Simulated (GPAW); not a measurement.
# Monolayer T-SnS2, strain -3 %: surface electronic structure, part 2 of 2

Wanted: the bands by layer, the work function or ionisation potential, and valence spectra of monolayer T-SnS2, strain -3 %. Spin–orbit coupling is left out of the bands unless a step names it.

GPAW 26.7.0; DFT, PBEsol, PAW datasets of GPAW, plane waves, scalar-relativistic.

So far, gap on the k-mesh (eV): step 2 (relaxing the atoms) 1.45.

## 3. Layer-resolved bands, DOS and potential

The main run: bands along the zone's path, the DOS and the planar potential.

Contents of run.py:

```python
import json
import numpy as np
from ase import Atoms
from ase.parallel import paropen
from gpaw import GPAW, PW, FermiDirac, Mixer, MixerDif, setup_paths

setup_paths.insert(0, '.')
atoms = Atoms(['S', 'Sn', 'S'],
              cell=[[3.52983, 0.0, 0.0], [-1.764915, 3.056922, 0.0], [0.0, 0.0, 17.934]],
              scaled_positions=[[0.333333, 0.666667, 0.584311], [-0.0, -0.0, 0.5], [0.666667, 0.333333, 0.415689]],
              pbc=(True, True, True))
params = dict(mode=PW(420),
              xc='PBEsol',
              kpts={'size': (12, 12, 1), 'gamma': True},
              occupations=FermiDirac(0.02),
              nbands=-8,
              maxiter=200,
              txt='gs.txt',
              mixer=Mixer(0.05, 8, 80))
atoms.calc = calc = GPAW(**params)
atoms.get_potential_energy()
ef = calc.get_fermi_level()
nk, ns = len(calc.get_ibz_k_points()), calc.get_number_of_spins()
out = dict(free=atoms.get_potential_energy(force_consistent=True), ef=ef, nel=calc.get_number_of_electrons(), cell=atoms.cell[:], frac=atoms.get_scaled_positions(wrap=False),
           eig=[[calc.get_eigenvalues(k, s) for k in range(nk)] for s in range(ns)], forces=atoms.get_forces(apply_constraint=False))
out['v'] = calc.get_electrostatic_potential().mean(axis=(0, 1))
out['site_potential'] = calc.get_atomic_electrostatic_potentials()
dos = calc.dos(shift_fermi_level=False)
e = ef + np.arange(-30, 12, 0.05)
out['e'], out['dos'] = e - ef, dos.raw_dos(e, width=0.12)
kpts = [[0.333333, 0.333333, 0.0], [0.316667, 0.316667, 0.0], [0.3, 0.3, 0.0], [0.283333, 0.283333, 0.0], ..., [0.35, 0.3, 0.0]]  # list cut here
bands = calc.fixed_density(kpts=kpts, symmetry='off', txt='bands.txt', convergence={'bands': -2})
out['band_e'] = [[bands.get_eigenvalues(k, s) for k in range(len(kpts))] for s in range(ns)]
bands.write('bands.gpw', mode='all')
with paropen('out.json', 'w') as f:
    json.dump(out, f, default=lambda a: a.tolist())
```

Launch:

```console
gpaw-setup -f PBEsol S > setup.log
gpaw-setup -f PBEsol Sn > setup.log
OMP_NUM_THREADS=1 mpirun -n 2 gpaw python run.py > run.log
```

Numbers of over 12 decimals in the logs are rounded to 6 here.

The log of the run:

```text
__  _  _
 | _ |_)|_||  |
 |__||  | ||/\| - 26.7.0

units:  Angstrom and eV
cores:  2
OpenMP: True

Versions:

Paths:
        _gpaw.cpython-312-x86_64-linux-gnu.so

Git-hashes:

OMP_NUM_THREADS: 1

Environment variables:
  GPAW_CPUPY:          False
  GPAW_DEBUG:          False
  GPAW_MPI_BACKEND:    cgpaw
  GPAW_MPI_OPTIONS:    None
  GPAW_NO_C_EXTENSION: False
  GPAW_NO_GPU_MPI:     False
  GPAW_TRACE:          False
  GPAW_USE_GPUS:       False

Input parameters:
  mode=PW(ecut=420.0),
  kpts=MonkhorstPack(size=(12, 12, 1), gamma=True),
  maxiter=200,
  mixer=Pulay(name='pulay', nmaxold=8, beta=0.05, weight=80, sigma=0.015, g_ss=None),
  nbands=-8,
  occupations=Occupations(name='fermi-dirac', width=0.02, fixmagmom=False),
  xc=XC(name='PBEsol')

Diagonalizing LCAO Hamiltonian
Converting LCAO to pw mode

         S

       Sn
            S

Atoms  # Å, Bohr magnetons
|   | symbol |         x |        y |         z |    initial magnetic moments |
|---|--------|-----------|----------|-----------|-----------------------------|
| 0 |      S | -0.000002 | 2.037949 | 10.479033 | ( 0.0000,  0.0000,  0.0000) |
| 1 |     Sn |  0.000000 | 0.000000 |  8.967000 | ( 0.0000,  0.0000,  0.0000) |
| 2 |      S |  1.764917 | 1.018973 |  7.454967 | ( 0.0000,  0.0000,  0.0000) |

Unit cell  # Å
| periodic |         x |        y |         z |   lengths |     angles |
|----------|-----------|----------|-----------|-----------|------------|
|      yes |  3.529830 | 0.000000 |  0.000000 |  3.529830 |  90.000000 |
|      yes | -1.764915 | 3.056922 |  0.000000 |  3.529830 |  90.000000 |
|      yes |  0.000000 | 0.000000 | 17.934000 | 17.934000 | 120.000004 |

Number of symmetries: 2
Symmetry operations  # r_c * U_cc + t_c -> r_c
|   | kind |            matrix            |
|---|------|------------------------------|
| 0 |  E   |  1, 0, 0,  0, 1, 0,  0, 0, 1 |
| 1 |  i   | -1, 0, 0,  0,-1, 0,  0, 0,-1 |

BZ-sampling:
  Number of BZ points: 144
  Number of IBZ points: 74

  Monkhorst-Pack size: [12, 12, 1]
  Monkhorst-Pack shift: [0.041667, 0.041667, 0.0]

K-points  # in reciprocal-cell coordinates
|     |                                coordinates |     weight |
|-----|--------------------------------------------|------------|
|   0 | ( -0.00000000,  -0.00000000,   0.00000000) | 0.00694444 |
|   1 | ( -0.00000000,   0.08333333,   0.00000000) | 0.01388889 |
|   2 | ( -0.00000000,   0.16666667,   0.00000000) | 0.01388889 |
|   3 | ( -0.00000000,   0.25000000,   0.00000000) | 0.01388889 |
|   4 | ( -0.00000000,   0.33333333,   0.00000000) | 0.01388889 |
|   5 | ( -0.00000000,   0.41666667,   0.00000000) | 0.01388889 |
|   6 | ( -0.00000000,   0.50000000,   0.00000000) | 0.00694444 |
|   7 | (  0.08333333,  -0.41666667,   0.00000000) | 0.01388889 |
|   8 | (  0.08333333,  -0.33333333,   0.00000000) | 0.01388889 |
|   9 | (  0.08333333,  -0.25000000,   0.00000000) | 0.01388889 |
| ... |                                            |            |
|  73 | (  0.50000000,   0.50000000,   0.00000000) | 0.00694444 |

Plane wave coefficients: 3816
Cutoff: 420.0 eV

Spin-components: 1 (collinear spins)
Bands:           21
Projectors:      16
Spin-degeneracy: 2
Datatype:        complex128

  Storage: CPU
  Wave functions: 93_811_872 bytes (46_905_936 per core)
  Projectors: 102_746_336 bytes (51_373_168 per core)

Parallelization:
  kpt:    2
  domain: 1
  band:   1

Density:
  Valence electrons: 26.0
  Components: 1
  Grid points: [18 18 90]
  Charge: 0.0  # |e|

Potential:
  Grid points: [18 18 90]

species:
  S:
    name:    Sulfur
    Z:       16.0
    valence: 6
    core:    10
    charge:  0.0  # [|e|]
    compensation charges:
      type: gauss
      rc: 0.24  # [Å]
      lmax: 2
    cutoffs:
      filter: 1.77  # [Å]
      core: 1.66  # [Å]
    projectors
    | kind |    occ | energy [eV] | rcut [Å] |
    |------|--------|-------------|----------|
    |   3s |  2.000 |     -17.192 |    0.974 |
    |   3p |  4.000 |      -6.978 |    0.979 |
    |    s |        |      10.020 |    0.974 |
    |    p |        |      20.234 |    0.979 |
    |    d |        |       0.000 |    0.900 |

    Using partial waves for S as LCAO basis

  Sn:
    name:    Tin
    Z:       50.0
    valence: 14
    core:    36
    charge:  0.0  # [|e|]
    compensation charges:
      type: gauss
      rc: 0.38  # [Å]
      lmax: 2
    cutoffs:
      filter: 2.23  # [Å]
      core: 2.35  # [Å]
    projectors
    | kind |    occ | energy [eV] | rcut [Å] |
    |------|--------|-------------|----------|
    |   5s |  2.000 |     -10.584 |    1.201 |
    |   5p |  2.000 |      -3.711 |    1.270 |
    |   4d | 10.000 |     -25.798 |    1.185 |
    |    s |        |      16.628 |    1.201 |
    |    p |        |      23.501 |    1.270 |
    |    d |        |       1.413 |    1.185 |

    Using partial waves for Sn as LCAO basis

Reference energy: -189616.302005  # eV

eigensolver:
  PPCG
  Converge bands: occupied
  niter=2

density mixing:
  Pulay-Mixer
  Linear mixing parameters: 0.05
  Old densities: 8
  Fourier metric: weight=80, sigma=0.015

occupation numbers:
  Fermi-Dirac:
    width: 0.0200  # eV

poisson solver:
  ecut: 3360.0  # eV

xc functional:
  name: PBEsol with 2 nearest neighbor stencil

Initialization done in: 3.366 s

convergence criteria:
- Maximum [total energy] change in last 3 cyles: 0.0005 eV / valence electron
- Maximum integral of absolute [dens]ity change: 0.0001 electrons / valence electron
- Maximum integral of absolute [eigenst]ate change: 4e-08 eV^2 / valence electron
maximum number of iterations: 200

SCF iterations
|iter     |     time |      energy | eigst |  dens |
|---------|----------|-------------|-------|-------|
|iter:   1|          |  -14.685234 | +0.20 |       |
|iter:   2|          |  -14.620560 | -1.46 | -1.16 |
|iter:   3|          |  -14.329358 | -1.91 | -1.21 |
|iter:   4|          |  -14.294063 | -2.43 | -1.45 |
|iter:   5|          |  -14.276576 | -2.56 | -1.60 |
|iter:   6|          |  -14.286504 | -2.75 | -1.93 |
|iter:   7|          |  -14.272840 | -3.08 | -2.04 |
|iter:   8|          |  -14.272888 | -4.57 | -2.99 |
|iter:   9|          |  -14.272889c| -4.96 | -3.02 |
|iter:  10|          |  -14.272849c| -5.46 | -3.19 |
|iter:  11|          |  -14.272853c| -6.36 | -3.78 |
|iter:  12|          |  -14.272853c| -7.36 | -4.20c|
|iter:  13|          |  -14.272853c| -7.74c| -4.33c|

Converged in 13 steps
SCF loop duration: 57.473 s (4.421 s/step)
Energy contributions relative to reference atoms: (reference = -189616.302005)

Energy contributions:
  Kinetic:          25.941220
  Coulomb:         -23.179984
  Zero:              0.039651
  External:          0.000000
  Xc:              -17.073740
  Entropy:          -0.000000
  Spinorbit:         0.000000
  ----------------------------
  Free energy:     -14.272853
  Extrapolated:    -14.272853

dipole moment: (-5.878677, -10.182166, 0.000014)  # |e|*Ang

Fermi level: -1.751
Eigenvalues  # (at kpt = [-0.000, -0.000, 0.000])
| band index |      eig [eV] | occ [0-2] |
|------------|---------------|-----------|
|          0 |       -23.480 |     2.000 |
|        ... |               |           |
|          5 |       -16.683 |     2.000 |
|          6 |       -14.809 |     2.000 |
|          7 |        -8.053 |     2.000 |
|          8 |        -4.022 |     2.000 |
|          9 |        -3.037 |     2.000 |
|         10 |        -3.037 |     2.000 |
|         11 |        -2.618 |     2.000 |
|         12 |        -2.618 |     2.000 |
|         13 |         0.173 |     0.000 |
|         14 |         1.382 |     0.000 |
|         15 |         3.018 |     0.000 |
|         16 |         3.018 |     0.000 |
|         17 |         3.518 |     0.000 |
|         18 |         3.664 |     0.000 |
|         19 |         4.551 |     0.000 |
|         20 |         5.850 |     0.000 |

Gap: 1.431 eV
Transition (v -> c):
  (s=0, k=11, n=12, [0.08, -0.08, 0.00]) -> (s=0, k=6, n=13, [-0.00, 0.50, 0.00])
Direct/indirect transitions are different
Direct gap: 1.821 eV
Transition at: (s=0, k=73, n=12, [0.50, 0.50, 0.00])

Forces  # eV/Ang
|        x |        y |        z |
|----------|----------|----------|
|  0.00001 | -0.00000 |  0.02001 |  # S    0
|  0.00000 |  0.00000 |  0.00000 |  # Sn   1
| -0.00001 |  0.00000 | -0.02001 |  # S    2

Force computation time: 0.259  # s

timing:  # [seconds]
  Total:  103.639  # ━━━━━━━━━━━━━━━━━━━━━━━━━━━━━━━━━━━━━━━━━━━━━━━━━━━━━━━━
  Init:     2.832  # ━╸
  SCF:     57.473  # ━━━━━━━━━━━━━━━━━━━━━━━━━━━━━━━
  Forces:   0.259  #

Max RSS: 345.375  # MiB
```

Run time: 1.8 min. Hardware: 2 MPI ranks of Intel Xeon at 2.80GHz (Skylake/Cascade Lake), shared host.

This step gave:

| Quantity | Value |
| --- | --- |
| free energy | -14.27 eV |
| Fermi energy | -1.751 eV |
| gap on the k-mesh | 1.431 eV |
| ionisation potential, upper face | 6.462 eV |
| upper vacuum level less the lowest empty level (Kohn–Sham affinity) | 5.031 eV |
| ionisation potential, lower face | 6.462 eV |

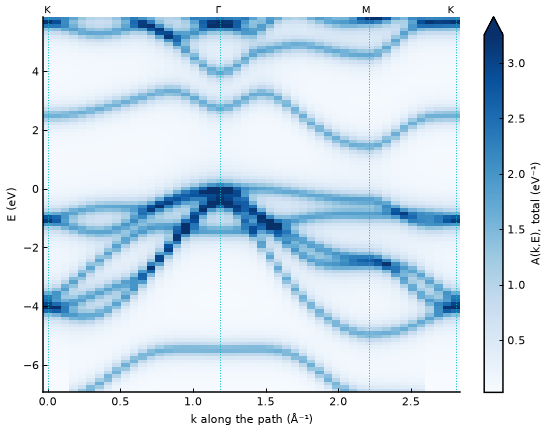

A(k,E), total over k along the path and E. Zero: valence-band maximum.

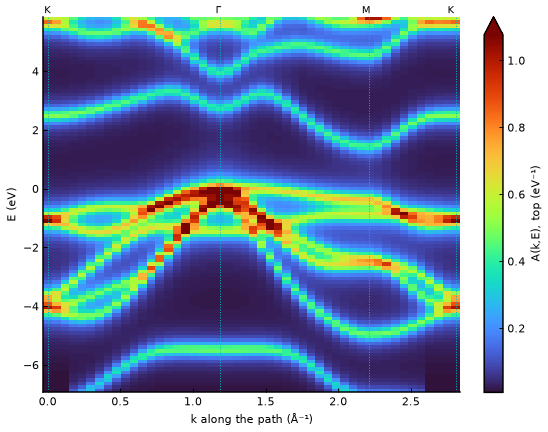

A(k,E), top over k along the path and E. Zero: valence-band maximum.

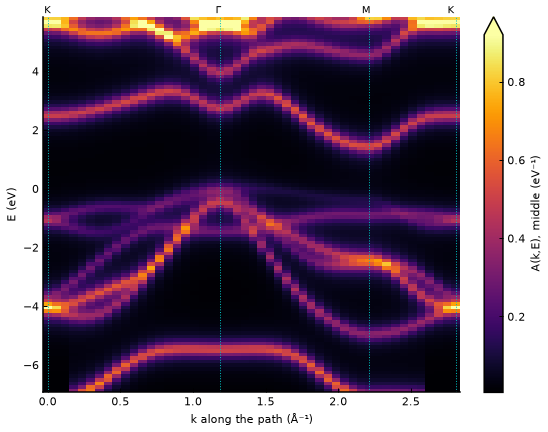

A(k,E), middle over k along the path and E. Zero: valence-band maximum.

Peaks of A(k,E) at the labelled points: for each region the eleven nearest the zero at most, each over 6 % of that point's highest, and the highest may be left out; weight and spread sum the levels within three half widths or 0.3 eV, so near peaks share levels. Peaks of the spectral function, the first 40 of 54 rows:

| point | weight on | E (eV) | A (1/eV) | weight near the peak | rms spread of levels (eV) |
| --- | --- | --- | --- | --- | --- |
| K | total | -4.04 | 3.579 | 3 | 0.171 |
| K | total | -1.06 | 3.214 | 2 | 0 |
| K | total | 2.48 | 1.617 | 1 | 0 |
| K | total | 5.66 | 3.192 | 2 | 0 |
| K | top | -4.04 | 1.019 | 0.895 | 0.176 |
| K | top | -3.74 | 0.773 | 0.895 | 0.176 |
| K | top | -1.06 | 1.125 | 0.701 | 0 |
| K | top | 2.48 | 0.512 | 0.317 | 0 |
| K | top | 5.66 | 0.844 | 0.528 | 0 |
| K | middle | -4.04 | 0.94 | 0.664 | 0.129 |
| K | middle | -1.06 | 0.462 | 0.285 | 0 |
| K | middle | 2.48 | 0.497 | 0.308 | 0 |
| K | middle | 5.66 | 1.157 | 0.726 | 0 |
| Γ | total | -5.48 | 1.608 | 1 | 0 |
| Γ | total | -1.44 | 1.794 | 1 | 0 |
| Γ | total | -0.46 | 3.865 | 4 | 0.21 |
| Γ | total | -0.06 | 3.845 | 4 | 0.21 |
| Γ | total | 2.74 | 1.693 | 1 | 0 |
| Γ | total | 3.96 | 1.722 | 1 | 0 |
| Γ | total | 5.6 | 3.585 | 3 | 0.236 |
| Γ | top | -5.48 | 0.492 | 0.306 | 0 |
| Γ | top | -1.44 | 0.583 | 0.323 | 0 |
| Γ | top | -0.44 | 1.32 | 1.414 | 0.209 |
| Γ | top | -0.06 | 1.398 | 1.414 | 0.209 |
| Γ | top | 2.74 | 0.392 | 0.229 | 0 |
| Γ | top | 3.96 | 0.399 | 0.231 | 0 |
| Γ | top | 5.6 | 0.677 | 0.595 | 0.246 |
| Γ | middle | -5.48 | 0.529 | 0.331 | 0 |
| Γ | middle | -1.44 | 0.28 | 0.159 | 0 |
| Γ | middle | -0.46 | 0.502 | 0.446 | 0.204 |
| Γ | middle | -0.08 | 0.371 | 0.446 | 0.204 |
| Γ | middle | 2.74 | 0.48 | 0.288 | 0 |
| Γ | middle | 3.96 | 0.445 | 0.257 | 0 |
| Γ | middle | 5.58 | 1.494 | 0.965 | 0.096 |
| M | total | -4.96 | 1.636 | 1 | 0 |
| M | total | -2.46 | 2.697 | 2 | 0.091 |
| M | total | -0.9 | 1.882 | 2 | 0.254 |
| M | total | -0.4 | 1.869 | 2 | 0.254 |
| M | total | 1.42 | 1.647 | 1 | 0 |
| M | total | 4.54 | 1.703 | 1 | 0 |

From the valence-band maximum. Table of planar mean, electrostatic potential by z:

| z (Å) | planar mean, electrostatic potential (eV) |
| --- | --- |
| 0 | 6.46 |
| 2 | 6.46 |
| 4 | 6.46 |
| 6 | 6.03 |
| 8 | -5.09 |
| 10 | -5.81 |
| 12 | 6.11 |
| 14 | 6.46 |
| 16 | 6.46 |

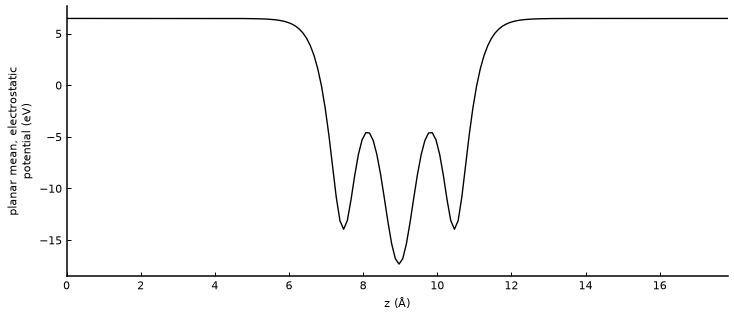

Planar mean, electrostatic potential against z.

The DOS has structure finer than the step of the table below, so its rows give means over 2 eV, whole bins alone (the curve runs from -22.3 to 6.77 eV). Peaks (eV: height): -20.8: 36.4, -11.2: 4.57, -0.9: 5.10, 5.9: 6.11.

Table of DOS by E, zero at the valence-band maximum; means over each step:

| E (eV) | DOS (states/eV/cell) |
| --- | --- |
| -20 | 4.38 |
| -18 | 0 |
| -16 | 0 |
| -14 | 0.348 |
| -12 | 1.65 |
| -10 | 0.00541 |
| -8 | 0.222 |
| -6 | 0.792 |
| -4 | 1.26 |
| -2 | 2.22 |
| 0 | 1.51 |
| 2 | 0.790 |
| 4 | 0.588 |

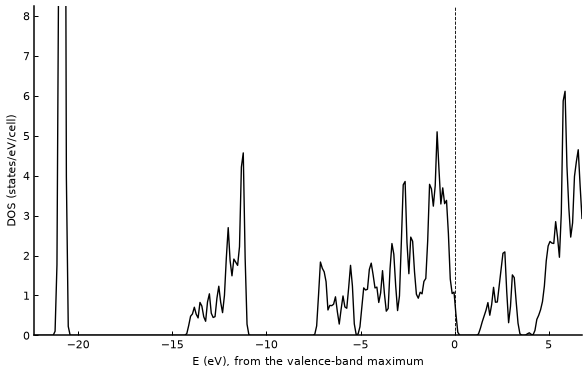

DOS, plotted against E. The peaks of deep states run off the scale.

Electrostatic potential energy averaged over the atom's compensation charge by atom:

| atom | electrostatic potential energy averaged over the atom's compensation charge (eV) |
| --- | --- |
| S1 | -189 |
| Sn2 | -106 |
| S3 | -189 |

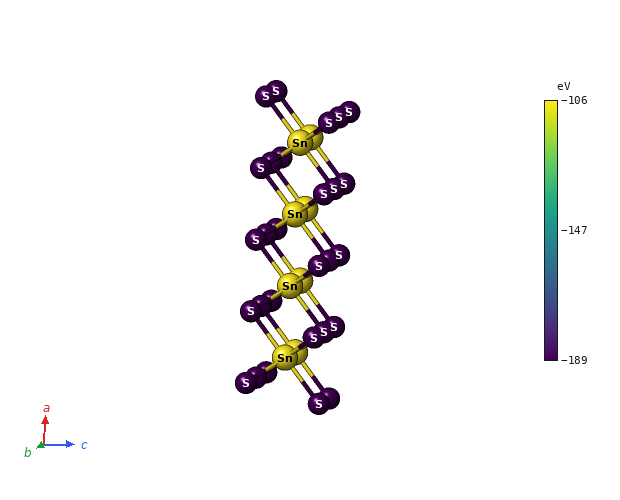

Atoms coloured by electrostatic potential energy averaged over the atom's compensation charge. 3×1×1 cells are drawn. Some periodic images of atoms are drawn too.

States with weight above 0.08 nearest the zero at K of the zone, within the window kept, -7.2 to 5.8 eV (levels that the program groups as degenerate share a row):

| E (eV) | weight, total | weight, top | weight, middle |
| --- | --- | --- | --- |
| -4.04 | 2.00 | 0.56 | 0.57 |
| -3.68 | 1.00 | 0.34 | 0.10 |
| -1.06 | 2.00 | 0.70 | 0.28 |
| 2.49 | 1.00 | 0.32 | 0.31 |
| 5.66 | 2.00 | 0.53 | 0.73 |

States with weight above 0.08 nearest the zero at Γ of the zone, within the window kept, -7.2 to 5.8 eV (levels that the program groups as degenerate share a row):

| E (eV) | weight, total | weight, top | weight, middle |
| --- | --- | --- | --- |
| -5.48 | 1.00 | 0.31 | 0.33 |
| -1.45 | 1.00 | 0.32 | 0.16 |
| -0.46 | 2.00 | 0.67 | 0.27 |
| -0.04 | 2.00 | 0.74 | 0.17 |
| 2.75 | 1.00 | 0.23 | 0.29 |
| 3.96 | 1.00 | 0.23 | 0.26 |
| 5.59 | 2.00 | 0.35 | 0.93 |

States with weight above 0.08 nearest the zero at M of the zone, within the window kept, -7.2 to 5.8 eV (levels that the program groups as degenerate share a row):

| E (eV) | weight, total | weight, top | weight, middle |
| --- | --- | --- | --- |
| -7.10 | 1.00 | 0.20 | 0.40 |
| -4.96 | 1.00 | 0.30 | 0.22 |
| -2.55 | 1.00 | 0.32 | 0.24 |
| -2.37 | 1.00 | 0.27 | 0.26 |
| -0.90 | 1.00 | 0.33 | 0.17 |
| -0.39 | 1.00 | 0.40 | 0.04 |
| 1.43 | 1.00 | 0.26 | 0.34 |
| 4.55 | 1.00 | 0.27 | 0.21 |
| 5.78 | 1.00 | 0.30 | 0.26 |
| 5.79 | 1.00 | 0.32 | 0.22 |

The largest force component on a free atom is 0.020 eV/Å, so the atoms are at rest for these settings too.

## 4. Summary of results

- ionisation potential: 6.46 eV
- electron affinity (Kohn–Sham): 5.03 eV

The valence top of monolayer T-SnS2, strain -3 % lies 6.46 eV below the vacuum and the lowest empty level 5.03 eV. The gap on the path is indirect, from a point between Γ and M to M. The strain counts from the parent's lattice, not from this functional's own. Spin–orbit coupling is left out, which matters for the heavy atoms here. The affinity uses the Kohn–Sham gap, which is too small, so the true affinity is lower and the true ionisation potential usually higher.

[Logs are printed without paths, hosts, clocks, repeated set-up lines and the standing remarks that a program may print on its own settings, such as how far it seeks lower states.]

[Hosts, paths, dates, database ids (printed as entryN), source tags and the programs' standing remarks are cut or masked in the printed files.]

[Maps of the electrostatic potential energy from the unnamed code leave out the sawtooth potential of an applied field or a dipole correction, so their vacuum need not be flat; work functions include it.]
